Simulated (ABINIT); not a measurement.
## HfS2 (P-3m1): ε∞ along x against volume

The cell of HfS2 (P-3m1) is scaled evenly and the response computed anew at each volume, on one mesh. The atoms keep their fractional positions. x, y and z are the Cartesian axes of the input cell.

Cell: a, b, c = 3.640, 3.640, 6.056 Å (primitive vectors), 3 atoms.

Method: ABINIT 10.8.3, PBE, independent particles, k-mesh 12×12×6, Lorentzian half width 0.04 eV.

Launch of the response step: `optic optic.abi`. The series took 34.2 min in all, its band step included, on 4 threads of AMD EPYC (Zen 3), with other jobs on the host.

| V/V₀ | V (Å³, primitive cell) | ε∞ along x |
| --- | --- | --- |
| 0.94 | 65.30 | 10.790 |
| 0.97 | 67.39 | 10.487 |
| 1.00 | 69.47 | 10.235 |
| 1.03 | 71.56 | ? |
| 1.06 | 73.64 | 9.841 |

For small changes the quantity should be close to linear in ln V.

Working, on the rows shown:

| x = ln(V/V₀) | y = ε∞ along x |
| --- | --- |
| -0.0618754 | 10.79 |
| -0.0304592 | 10.487 |
| 0 | 10.235 |
| 0.0582689 | 9.841 |

Means: x̄ = -0.0085164, ȳ = 10.338. Σ(x − x̄)(y − ȳ) = -0.06146, Σ(x − x̄)² = 0.007861. Slope = -0.06146 / 0.007861 = -7.818; intercept = ȳ − slope · x̄ = 10.272. The line misses the rows shown by at most 0.037.

Task: What does the fit predict for the withheld row, and how well does it do?

Result: At x = 0.029559 the line gives y = 10.041. The run gave 10.020, so the interpolation is off by 0.021, 2 % of the range in the table.

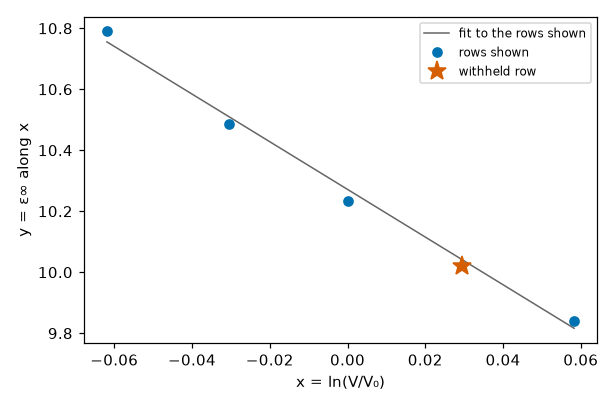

Between the rows on either side of x = 0 the slope is (10.02 − 10.487) / (0.029559 − (-0.030459)) = -7.781. So d ln ε∞/d ln V = -0.76 at V₀: ε∞ rises under slight compression. Excitons are left out and so are local fields; PBE gaps are as a rule too small. The values come from a sum over the points of one k-mesh and carry its error, which grows as the direct gap shrinks. Spin-orbit coupling is left out.
